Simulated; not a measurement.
TaN

```
Ta N
1.0
     2.92177    0.00000    0.00000
    -1.46088    2.53033    0.00000
     0.00000    0.00000    5.91652
Ta N
2 2
Direct
  0.00000 0.00000 0.50000
  0.00000 0.00000 0.00000
  0.33333 0.66667 0.25000
  0.66667 0.33333 0.75000
```

Space group P6₃/mmc; a structure from a database of computed crystals, not necessarily the ambient phase.

The calculation used an electronic-structure code, Kohn-Sham DFT of a periodic cell, PBE, built-in PAW.

The density is the valence pseudo-density of a PAW calculation; it isn't the true density close to the nuclei.

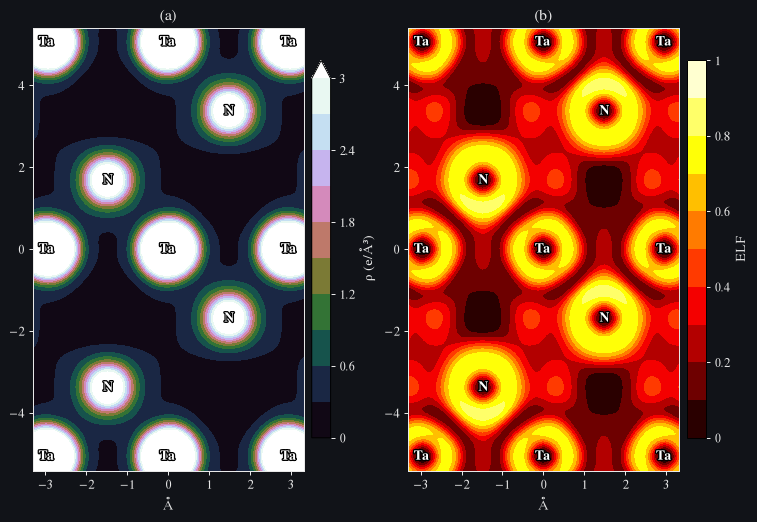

Figure 1. (a) valence charge density (pseudo); (b) ELF on the (110) plane of the conventional cell.

Describe what can be read from this map.

Answer.
- The plane passes through Ta and N nuclei.
- Ta–N (2.24 Å): ρ is about 0.51 e/Å³ halfway; the ELF peaks at about 0.80 in the valence shell of N, 0.6 Å from its nucleus, and is about 0.15 at the midpoint: no localised pair shows between them.
- Between the atoms the lowest density in this plane is 0.09 e/Å³.
- The features right at Ta lie inside the PAW spheres, where the map follows smoothed inner orbitals and isn't to be read closely.

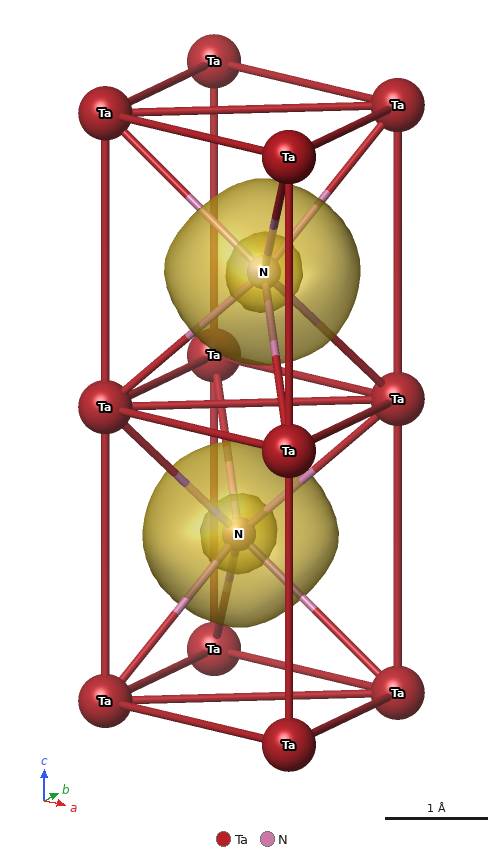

Figure 2. Isosurface of the ELF at 0.6 (yellow), seen slightly off an axis. Only the valence region is drawn (cores and ρ < 0.01 e/Å³ removed). Sticks mark near contacts.

What do the ELF domains correspond to?

Answer. At this value the surface marks out two regions wrapped around N (the valence shell of each), counted in one cell of 4 atoms. Any copies at cell faces, edges or corners count once. Profiles from the grid: Ta–Ta (2.92 Å): the ELF is about 0.25 at the midpoint; no shared electron pair shows on this line.

A run of the PBE single point behind this (4 atoms in its input) took 1.8 s of wall time on one thread of Intel Xeon at 2.3 GHz, with a peak memory of 0.36 GiB. Command: `dft run input.yaml --threads 1 --pin off --max-ram 3584MiB --backend cpu --events-out ev --progress --plain --runs-dir out`. The host was shared, so the time is rough. The program was a development build.
